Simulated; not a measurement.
# AlGaH (quartet): inputs that go wrong at distance Al1–Ga2 = 8.127 Å

3 inputs are run for AlGaH (quartet) as typed; the log has to tell whether the result can be used and what must change.

Computed with an electronic-structure code, Gaussian basis. Level: the settings change from run to run.

17 further runs of the same task are left out: 13 that didn't finish, 4 set aside as unsound or not needed.

## Step 1: The geometry

The geometry derives from a PBE0/def2-TZVP stationary point (not a proven minimum). One bond is set to the value named and the two fragments are kept rigid. No spin-orbit coupling is included. The filled d shell of Ga may be among the frozen orbitals whatever the setting's name suggests; the logs give the count.

3 atoms, charge 0, spin multiplicity 4.

Atoms are counted from 1 here; the program's logs count them from 0.

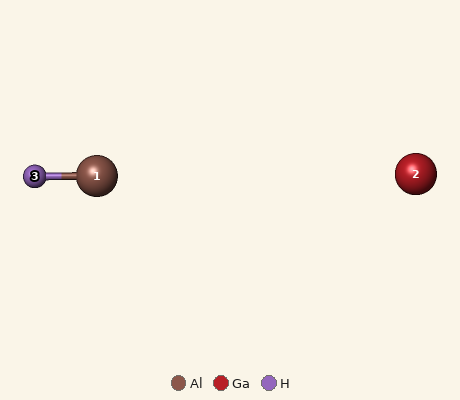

The geometry (aluminium brown, gallium red, hydrogen purple); atoms are numbered from 1 in the order of the file.

## Step 2: Try 1

Contents of in.yaml:

```yaml
crystal:
  periodic: [false, false, false]
  atoms:
    - {symbol: Al, position_ang: [0.000000, 0.000000, 2.181700]}
    - {symbol: Ga, position_ang: [0.000000, 0.000000, -5.945300]}
    - {symbol: H, position_ang: [0.000000, 0.000000, 3.763600]}
basis:
  gaussian: {orbitals: STO-3G}
magnetization: {spin_polarized: false, initial_magnetization: 3}
correlation: {method: sc_nevpt2, electrons: valence, active_space: {window: {electrons: 3, orbitals: 6}, states: [{multiplicity: 4, weights: [1, 0.5, 0.5]}]}}
output: {forces: true}
```

Started as:

```sh
> dft run in.yaml --threads 1 --pin off --events-out ev --progress --plain --max-ram 2393MiB
```

The program printed:

```text
Functional definition: HF
  name "HF"
  cite "Fock, Z. Phys. 61, 126 (1930) doi:10.1007/BF01340294"
  parent pbe
  exchange = exact_x
  correlation = 0
326 factors; integrals over basis functions are off by at most 3.8e-8 eV
mean field evaluation 1: about -58230.7958 eV, gradient 7.9e0 eV
mean field evaluation 2: about -58230.7965 eV, gradient 7.9e0 eV
mean field evaluation 4: about -58198.9772 eV, gradient 2.3e1 eV
mean field evaluation 8: about -58244.5836 eV, gradient 1.2e1 eV
mean field evaluation 16: about -58244.8349 eV, gradient 1.7e-2 eV
mean field evaluation 32: about -58244.8358 eV, gradient 5.7e-5 eV
mean field evaluation 64: about -58244.8348 eV, gradient 4.1e-7 eV
mean field evaluation 96: about -58244.5815 eV, gradient 3.3e-1 eV
mean field evaluation 128: about -58244.5723 eV, gradient 2.8e-1 eV
mean field evaluation 160: about -58244.8355 eV, gradient 2.4e-2 eV
mean field evaluation 192: about -58244.8034 eV, gradient 3.1e-1 eV
mean field evaluation 224: about -58244.8348 eV, gradient 2.1e-4 eV
mean field evaluation 256: about -58244.8356 eV, gradient 2.0e-2 eV
mean field evaluation 288: about -58230.7620 eV, gradient 8.0e0 eV
mean field evaluation 320: about -58244.8337 eV, gradient 1.5e-1 eV
mean field evaluation 352: about -58244.4290 eV, gradient 3.8e-2 eV
mean field -58244.83577871 eV, -2140.4582351001 hartree, gradient 1.9e-10 eV, S^2 3.750000; 25 other end points of the search recorded, 0 dependent functions left out
reference -58244.83577871 eV, -2140.4582351001 hartree; 24, 21 occupied and 4, 7 virtual orbitals, 326 factors
state -58244.83567612 eV, -2140.4582313299 hartree
state -58244.52833643 eV, -2140.4469368045 hartree
state -58244.52833643 eV, -2140.4469368045 hartree
state -58244.83567612 eV, -2140.4582313299 hartree; corrected -58245.55770905 eV, -2140.4847655507 hartree
state -58244.52833643 eV, -2140.4469368045 hartree; corrected -58245.25244815 eV, -2140.4735474194 hartree
state -58244.52833643 eV, -2140.4469368045 hartree; corrected -58245.25244815 eV, -2140.4735474194 hartree
WARN: 2 active orbitals are nearly empty or full. The corrections depend on them more than the energy does, and are more stable in an active space without them
the calculation of the forces begins
Error: an active orbital is full or empty, and SC-NEVPT2 has no forces then: leave it out of the active space
```

Run time: 4.9 s. Hardware: 1 thread of Arm Neoverse V2, shared host.

**Diagnosis.** The run stopped with an error. It says: «an active orbital is full or empty, and SC-NEVPT2 has no forces then: leave it out of the active space». Cure: drop the forces, or choose an active space whose orbitals are all partly filled.

## Step 3: Try 2

Contents of in.yaml:

```yaml
crystal:
  periodic: [false, false, false]
  atoms:
    - {symbol: Al, position_ang: [0.000000, 0.000000, 2.181700]}
    - {symbol: Ga, position_ang: [0.000000, 0.000000, -5.945300]}
    - {symbol: H, position_ang: [0.000000, 0.000000, 3.763600]}
basis:
  gaussian: {orbitals: 6-31G}
magnetization: {spin_polarized: false, initial_magnetization: 4}
hamiltonian: {xc: hf, pseudopotentials: {relativity: scalar}}
output: {forces: true, orbitals: {seedname: orbitals}}
```

Same command.

The program printed:

```text
Error: a molecule whose nuclei and cores have a total charge of 45 cannot have a net charge of 0 together with 4 unpaired electrons
```

Wall time 0.03 s (1 thread of Arm Neoverse V2, shared host).

Diagnosis: The run was refused. The number of unpaired electrons doesn't fit the electron count. Fix: make charge and initial_magnetization agree.

## Step 4: Try 3

Contents of in.yaml:

```yaml
crystal:
  periodic: [false, false, false]
  atoms:
    - {symbol: Al, position_ang: [0.000000, 0.000000, 2.181700]}
    - {symbol: Ga, position_ang: [0.000000, 0.000000, -5.945300]}
    - {symbol: H, position_ang: [0.000000, 0.000000, 3.763600]}
basis:
  gaussian: {orbitals: 6-31G}
magnetization: {spin_polarized: true, initial_magnetization: 9}
correlation: {method: ccsd_t, electrons: all}
accuracy: high
```

The command is unchanged.

The program printed, shortened:

```text
Functional definition: HF
  name "HF"
  cite "Fock, Z. Phys. 61, 126 (1930) doi:10.1007/BF01340294"
  parent pbe
[...]
679 factors; integrals over basis functions are off by at most 1.5e-8 eV
[...]
mean field -58895.16957758 eV, -2164.3575613964 hartree, gradient 2.1e-10 eV, S^2 24.750070; 22 other end points of the search recorded, 0 dependent functions left out
determinant -58895.16957758 eV, -2164.3575613964 hartree, with singles and doubles -58899.24207043 eV, -2164.5072227481 hartree
determinant -58895.16955832 eV, -2164.3575606885 hartree, with singles and doubles -58899.24202697 eV, -2164.5072211508 hartree
determinant -58895.16945574 eV, -2164.3575569186 hartree, with singles and doubles -58899.24195570 eV, -2164.5072185318 hartree
determinant -58895.16943461 eV, -2164.3575561422 hartree, with singles and doubles -58899.24190498 eV, -2164.5072166680 hartree
determinant -58895.16957758 eV, -2164.3575613964 hartree, with singles and doubles -58899.24229990 eV, -2164.5072311812 hartree
determinant -58895.16955832 eV, -2164.3575606885 hartree, with singles and doubles -58899.24225844 eV, -2164.5072296574 hartree
determinant -58895.16945574 eV, -2164.3575569186 hartree, with singles and doubles -58899.24218441 eV, -2164.5072269368 hartree
determinant -58895.16943461 eV, -2164.3575561422 hartree, with singles and doubles -58899.24213624 eV, -2164.5072251666 hartree
reference -58895.16957758 eV, -2164.3575613964 hartree; 27, 18 occupied and 17, 26 virtual orbitals, 679 factors
second order -4.27096192 eV of doubles, -0.00000000 eV of singles
cycle   1  -4.07272385 eV  change   -1.5e-6 eV  update   3.1e-6
[...]
cycle  32  -4.07272613 eV  change   -1.9e-9 eV  update   4.4e-9
perturbative correction -0.05623383 eV, -0.0020665552 hartree
Total energy: -58899.29853754 eV, -2164.5092978762 hartree
```

Wall time 63 s (1 thread of Arm Neoverse V2, shared host).

**Diagnosis.** The run converged, which proves nothing about the input. Far too many unpaired electrons are asked for. Its energy belongs to the state of multiplicity 10, not to the quartet that was meant. Fix: set initial_magnetization to that of the wanted state.

## Step 5: Summary

```tsv
try	level	ended	cause	time
1	NEVPT2(3,6)/STO-3G	stopped by an error	an active orbital is full or empty, and SC-NEVPT2 has no forces then: leave it out of the active space	4.9 s
2	HF/6-31G	refused	the number of unpaired electrons doesn't fit the electron count	0.03 s
3	CCSD(T) on UHF/6-31G	converged	far too many unpaired electrons are asked for	63 s
```

1 stopped by an error, 1 refused, 1 converged. The input that converges on a wrong geometry or spin is the dangerous one: no error points at it, so geometry and ⟨S²⟩ have to be checked.
